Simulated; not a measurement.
**AlH₄ (doublet): the correlation ladder at distance H2–H3 = 0.766 Å, 6-31G**

How much of the correlation energy of AlH₄ (doublet) does each wave-function method recover here?

Computed with an electronic-structure code, Gaussian basis. Level: 6-31G, core rule «outside noble gas», up to 5 orbitals frozen.

To be run: UHF; CCSD(T) on ROHF; CCSD(T) on UHF; BCCD(T) on ROHF; CISD; CCSDT(Q) on ROHF; CCSDT(Q) on UHF; CISDTQ; CCSDTQ on ROHF; CCSDTQ on UHF; CASSCF and MRCISD+Q, 3 electrons in 3 orbitals; CASSCF and NEVPT2, 3 electrons in 3 orbitals; Full CI.

27 further runs of the same task are left out: 8 for a known fault of the program, 4 for a mislabelled method, 10 that didn't finish, 5 set aside as unsound or not needed.

### Step 1. The geometry

The geometry derives from a PBE0/def2-TZVP stationary point (not a proven minimum). One bond is set to the value named and the two fragments are kept rigid.

5 atoms, charge 0, spin multiplicity 2.

Atoms are counted from 1 here; the program's logs count them from 0.

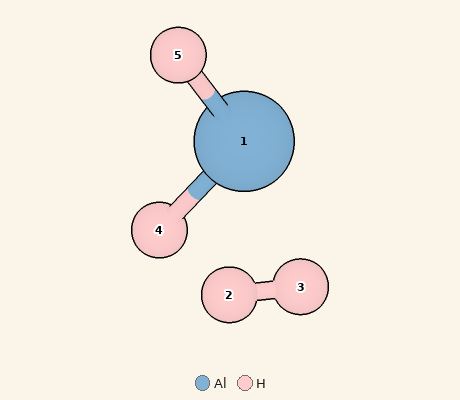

The geometry (aluminium light blue, hydrogen pink); atoms are numbered from 1 in the order of the file.

In the tables R marks a restricted open-shell determinant and U an unrestricted one; 'pair' is the active space of 3 electrons in 3 orbitals; energies count from the table's Hartree-Fock row.

### Step 2. UHF

Contents of in.yaml:

```yaml
crystal:
  periodic: [false, false, false]
  atoms:
    - {symbol: Al, position_ang: [-0.059867, 0.000147, -0.132768]}
    - {symbol: H, position_ang: [0.448722, 0.001802, 1.985772]}
    - {symbol: H, position_ang: [-0.317066, -0.008906, 1.956389]}
    - {symbol: H, position_ang: [0.733301, 1.383310, -0.188797]}
    - {symbol: H, position_ang: [0.737612, -1.380129, -0.199290]}
basis:
  gaussian: {orbitals: 6-31G}
magnetization: {spin_polarized: true, initial_magnetization: 1}
hamiltonian: {xc: hf}
output: {orbitals: {seedname: orbitals}}
```

The run is started by

```console
dft run in.yaml --threads 1 --pin off --events-out ev --progress --plain --max-ram 2393MiB
```

What it wrote:

```text
Functional definition: HF
  name "HF"
  cite "Fock, Z. Phys. 61, 126 (1930) doi:10.1007/BF01340294"
  parent pbe
  exchange = exact_x
  correlation = 0
266 factors; integrals over basis functions are off by at most 1.1e-3 eV
mean field evaluation 1: about -6641.8184 eV, gradient 6.6e0 eV
mean field evaluation 2: about -6641.8206 eV, gradient 6.6e0 eV
mean field evaluation 4: about -6642.4801 eV, gradient 6.1e-1 eV
mean field evaluation 8: about -6642.4936 eV, gradient 5.3e-3 eV
mean field -6642.49357020 eV, -244.1071362609 hartree, gradient 1.6e-5 eV, S^2 0.751315; 0 other end points of the search recorded, 0 dependent functions left out
reference -6642.49357020 eV, -244.1071362609 hartree; 9, 8 occupied and 12, 13 virtual orbitals, 266 factors
Total energy: -6642.49357020 eV, -244.1071362609 hartree
```

It took 0.67 s on 1 thread of Arm Neoverse V1, shared host.

From the report: ⟨S²⟩ of the determinant 0.751 (pure doublet: 0.75).

### Step 3. CCSD(T) on ROHF

Edit in.yaml of step 2 so:

```diff
@@ -10,4 +10,3 @@
   gaussian: {orbitals: 6-31G}
-magnetization: {spin_polarized: true, initial_magnetization: 1}
-hamiltonian: {xc: hf}
-output: {orbitals: {seedname: orbitals}}
+magnetization: {spin_polarized: false, initial_magnetization: 1}
+correlation: {method: ccsd_t, electrons: outside_noble_gas}
```

The command is unchanged.

What it wrote, cut to the lines that bear on the results:

```text
Functional definition: HF
  name "HF"
  cite "Fock, Z. Phys. 61, 126 (1930) doi:10.1007/BF01340294"
  parent pbe
[...]
266 factors; integrals over basis functions are off by at most 1.1e-3 eV
[...]
mean field -6642.48366932 eV, -244.1067724105 hartree, gradient 6.6e-6 eV, S^2 0.750000; 1 other end points of the search recorded, 0 dependent functions left out
determinant -6642.48366932 eV, -244.1067724105 hartree, with singles and doubles -6644.41153253 eV, -244.1776200765 hartree
determinant -6639.24616752 eV, -243.9877964135 hartree, with singles and doubles -6641.45903333 eV, -244.0691177323 hartree
5 core orbitals not correlated: weight in the atoms' cores, before any rotation towards them, 1.000 or more for the frozen orbitals, at most 0.000 for the correlated occupied ones
reference -6642.48366932 eV, -244.1067724105 hartree; 4, 3 occupied and 12, 13 virtual orbitals, 266 factors
second order -1.33739299 eV of doubles, -0.00652190 eV of singles
cycle   1  -1.92788125 eV  change   -1.8e-5 eV  update   1.7e-4
[...]
cycle   5  -1.92789998 eV  change   -6.4e-6 eV  update   6.1e-6
perturbative correction -0.01772124 eV, -0.0006512434 hartree
Total energy: -6644.42929054 eV, -244.1782726713 hartree
```

Wall time 0.27 s (1 thread of Arm Neoverse V1, shared host).

From the report: correlation -1.9456 eV; T1 0.013; largest double amplitude 0.04.

### Step 4. CCSD(T) on UHF

Edit in.yaml of step 3 so:

```diff
@@ -10,3 +10,3 @@
   gaussian: {orbitals: 6-31G}
-magnetization: {spin_polarized: false, initial_magnetization: 1}
+magnetization: {spin_polarized: true, initial_magnetization: 1}
 correlation: {method: ccsd_t, electrons: outside_noble_gas}
```

Launched as before.

What it wrote, cut to the lines that bear on the results:

```text
Functional definition: HF
  name "HF"
  cite "Fock, Z. Phys. 61, 126 (1930) doi:10.1007/BF01340294"
  parent pbe
[...]
266 factors; integrals over basis functions are off by at most 1.1e-3 eV
[...]
mean field -6642.49357020 eV, -244.1071362609 hartree, gradient 1.4e-6 eV, S^2 0.751315; 1 other end points of the search recorded, 0 dependent functions left out
determinant -6642.49357020 eV, -244.1071362609 hartree, with singles and doubles -6644.41167247 eV, -244.1776252194 hartree
determinant -6639.33136533 eV, -243.9909273755 hartree, with singles and doubles -6641.45684674 eV, -244.0690373767 hartree
5 core orbitals not correlated: weight in the atoms' cores, before any rotation towards them, 1.000 or more for the frozen orbitals, at most 0.000 for the correlated occupied ones
reference -6642.49357020 eV, -244.1071362609 hartree; 4, 3 occupied and 12, 13 virtual orbitals, 266 factors
second order -1.33673018 eV of doubles, -0.00000000 eV of singles
cycle   1  -1.91812257 eV  change   -2.0e-5 eV  update   1.6e-4
[...]
cycle   5  -1.91814387 eV  change   -5.5e-6 eV  update   5.4e-6
perturbative correction -0.01766646 eV, -0.0006492305 hartree
Total energy: -6644.42938053 eV, -244.1782759786 hartree
```

It took 0.27 s on 1 thread of Arm Neoverse V1, shared host.

From the report: ⟨S²⟩ of the determinant 0.751 (pure doublet: 0.75); correlation -1.9358 eV; T1 0.011; largest double amplitude 0.04.

### Step 5. BCCD(T) on ROHF

Edit in.yaml of step 4 so:

```diff
@@ -10,3 +10,3 @@
   gaussian: {orbitals: 6-31G}
-magnetization: {spin_polarized: true, initial_magnetization: 1}
-correlation: {method: ccsd_t, electrons: outside_noble_gas}
+magnetization: {spin_polarized: false, initial_magnetization: 1}
+correlation: {method: bccd_t, electrons: outside_noble_gas}
```

The command is unchanged.

What it wrote, cut to the lines that bear on the results:

```text
Functional definition: HF
  name "HF"
  cite "Fock, Z. Phys. 61, 126 (1930) doi:10.1007/BF01340294"
  parent pbe
[...]
266 factors; integrals over basis functions are off by at most 1.1e-3 eV
[...]
mean field -6642.48366932 eV, -244.1067724105 hartree, gradient 6.6e-6 eV, S^2 0.750000; 1 other end points of the search recorded, 0 dependent functions left out
determinant -6642.48366932 eV, -244.1067724105 hartree, with singles and doubles -6644.41153253 eV, -244.1776200765 hartree
determinant -6639.24616752 eV, -243.9877964135 hartree, with singles and doubles -6641.45903333 eV, -244.0691177323 hartree
5 core orbitals not correlated: weight in the atoms' cores, before any rotation towards them, 1.000 or more for the frozen orbitals, at most 0.000 for the correlated occupied ones
reference -6642.48366932 eV, -244.1067724105 hartree; 4, 3 occupied and 12, 13 virtual orbitals, 266 factors
second order -1.33739299 eV of doubles, -0.00652190 eV of singles
cycle   1  -1.92802826 eV  change   -1.7e-4 eV  update   1.9e-3
[...]
cycle   7  -1.92748794 eV  change   -2.4e-6 eV  update   5.1e-6
perturbative correction -0.01820985 eV, -0.0006691997 hartree
Total energy: -6644.42936711 eV, -244.1782754855 hartree
```

It took 0.3 s on 1 thread of Arm Neoverse V1, shared host.

From the report: correlation -1.9457 eV; largest double amplitude 0.04.

### Step 6. CISD

Edit in.yaml of step 5 so:

```diff
@@ -11,2 +11,2 @@
 magnetization: {spin_polarized: false, initial_magnetization: 1}
-correlation: {method: bccd_t, electrons: outside_noble_gas}
+correlation: {active_space: {ras: {orbitals: [3, 1, 12], electrons: 7, max_holes: 2, max_particles: 2}, fixed_orbitals: true}}
```

Launched as before.

What it wrote:

```text
Functional definition: HF
  name "HF"
  cite "Fock, Z. Phys. 61, 126 (1930) doi:10.1007/BF01340294"
  parent pbe
  exchange = exact_x
  correlation = 0
266 factors; integrals over basis functions are off by at most 1.1e-3 eV
mean field evaluation 1: about -6641.8289 eV, gradient 8.6e0 eV
mean field evaluation 2: about -6641.8309 eV, gradient 8.6e0 eV
mean field evaluation 4: about -6642.4827 eV, gradient 2.6e-1 eV
mean field evaluation 8: about -6642.4837 eV, gradient 1.2e-3 eV
mean field -6642.48366932 eV, -244.1067724105 hartree, gradient 6.6e-6 eV, S^2 0.750000; 0 other end points of the search recorded, 0 dependent functions left out
reference -6642.48366932 eV, -244.1067724105 hartree; 9, 8 occupied and 12, 13 virtual orbitals, 266 factors
state -6644.35235898 eV, -244.1754454888 hartree
Total energy: -6644.35235898 eV, -244.1754454888 hartree
```

Wall time 0.24 s (1 thread of Arm Neoverse V1, shared host).

From the report: 3,616 determinants.

### Step 7. CCSDT(Q) on ROHF

Edit in.yaml of step 6 so:

```diff
@@ -11,2 +11,2 @@
 magnetization: {spin_polarized: false, initial_magnetization: 1}
-correlation: {active_space: {ras: {orbitals: [3, 1, 12], electrons: 7, max_holes: 2, max_particles: 2}, fixed_orbitals: true}}
+correlation: {method: ccsdt_q, electrons: outside_noble_gas}
```

Launched as before.

What it wrote, cut to the lines that bear on the results:

```text
Functional definition: HF
  name "HF"
  cite "Fock, Z. Phys. 61, 126 (1930) doi:10.1007/BF01340294"
  parent pbe
[...]
465 factors; integrals over basis functions are off by at most 8.5e-8 eV
[...]
mean field -6642.48376334 eV, -244.1067758657 hartree, gradient 6.9e-6 eV, S^2 0.750000; 1 other end points of the search recorded, 0 dependent functions left out
determinant -6642.48376334 eV, -244.1067758657 hartree, with singles and doubles -6644.41164118 eV, -244.1776240695 hartree
determinant -6639.24626574 eV, -243.9878000233 hartree, with singles and doubles -6641.45914258 eV, -244.0691217472 hartree
5 core orbitals not correlated: weight in the atoms' cores, before any rotation towards them, 1.000 or more for the frozen orbitals, at most 0.000 for the correlated occupied ones
reference -6642.48376334 eV, -244.1067758657 hartree; 4, 3 occupied and 12, 13 virtual orbitals, 465 factors
second order -1.33743793 eV of doubles, -0.00652184 eV of singles
cycle   1  -1.72410234 eV  change   -3.8e-1 eV  update   5.4e-2
[...]
cycle  14  -1.95435752 eV  change    1.4e-7 eV  update   1.7e-7
perturbative correction -0.00031514 eV, -0.0000115812 hartree
Total energy: -6644.43843601 eV, -244.1786087611 hartree
```

Run time: 0.87 s. Hardware: 1 thread of Arm Neoverse V1, shared host.

From the report: correlation -1.9547 eV; T1 0.014; largest double amplitude 0.04.

### Step 8. CCSDT(Q) on UHF

Edit in.yaml of step 7 so:

```diff
@@ -10,3 +10,3 @@
   gaussian: {orbitals: 6-31G}
-magnetization: {spin_polarized: false, initial_magnetization: 1}
+magnetization: {spin_polarized: true, initial_magnetization: 1}
 correlation: {method: ccsdt_q, electrons: outside_noble_gas}
```

Same command.

What it wrote, cut to the lines that bear on the results:

```text
Functional definition: HF
  name "HF"
  cite "Fock, Z. Phys. 61, 126 (1930) doi:10.1007/BF01340294"
  parent pbe
[...]
465 factors; integrals over basis functions are off by at most 8.5e-8 eV
[...]
mean field -6642.49366416 eV, -244.1071397141 hartree, gradient 1.5e-6 eV, S^2 0.751315; 1 other end points of the search recorded, 0 dependent functions left out
determinant -6642.49366416 eV, -244.1071397141 hartree, with singles and doubles -6644.41178071 eV, -244.1776291970 hartree
determinant -6639.33146675 eV, -243.9909311026 hartree, with singles and doubles -6641.45695366 eV, -244.0690413058 hartree
5 core orbitals not correlated: weight in the atoms' cores, before any rotation towards them, 1.000 or more for the frozen orbitals, at most 0.000 for the correlated occupied ones
reference -6642.49366416 eV, -244.1071397141 hartree; 4, 3 occupied and 12, 13 virtual orbitals, 465 factors
second order -1.33677511 eV of doubles, -0.00000000 eV of singles
cycle   1  -1.71470897 eV  change   -3.8e-1 eV  update   5.4e-2
[...]
cycle  12  -1.94457562 eV  change   -5.9e-7 eV  update   8.3e-7
perturbative correction -0.00031742 eV, -0.0000116650 hartree
Total energy: -6644.43855721 eV, -244.1786132151 hartree
```

It took 0.81 s on 1 thread of Arm Neoverse V1, shared host.

From the report: ⟨S²⟩ of the determinant 0.751 (pure doublet: 0.75); correlation -1.9449 eV; T1 0.012; largest double amplitude 0.04.

### Step 9. CISDTQ

Edit in.yaml of step 8 so:

```diff
@@ -10,3 +10,3 @@
   gaussian: {orbitals: 6-31G}
-magnetization: {spin_polarized: true, initial_magnetization: 1}
-correlation: {method: ccsdt_q, electrons: outside_noble_gas}
+magnetization: {spin_polarized: false, initial_magnetization: 1}
+correlation: {active_space: {ras: {orbitals: [3, 1, 12], electrons: 7, max_holes: 4, max_particles: 4}, fixed_orbitals: true}}
```

Launched as before.

What it wrote:

```text
Functional definition: HF
  name "HF"
  cite "Fock, Z. Phys. 61, 126 (1930) doi:10.1007/BF01340294"
  parent pbe
  exchange = exact_x
  correlation = 0
266 factors; integrals over basis functions are off by at most 1.1e-3 eV
mean field evaluation 1: about -6641.8289 eV, gradient 8.6e0 eV
mean field evaluation 2: about -6641.8309 eV, gradient 8.6e0 eV
mean field evaluation 4: about -6642.4827 eV, gradient 2.6e-1 eV
mean field evaluation 8: about -6642.4837 eV, gradient 1.2e-3 eV
mean field -6642.48366932 eV, -244.1067724105 hartree, gradient 6.6e-6 eV, S^2 0.750000; 0 other end points of the search recorded, 0 dependent functions left out
reference -6642.48366932 eV, -244.1067724105 hartree; 9, 8 occupied and 12, 13 virtual orbitals, 266 factors
state -6644.43703885 eV, -244.1785574165 hartree
Total energy: -6644.43703885 eV, -244.1785574165 hartree
```

It took 1.2 s on 1 thread of Arm Neoverse V1, shared host.

From the report: 209,952 determinants.

(Continued in part 2 of 2.)
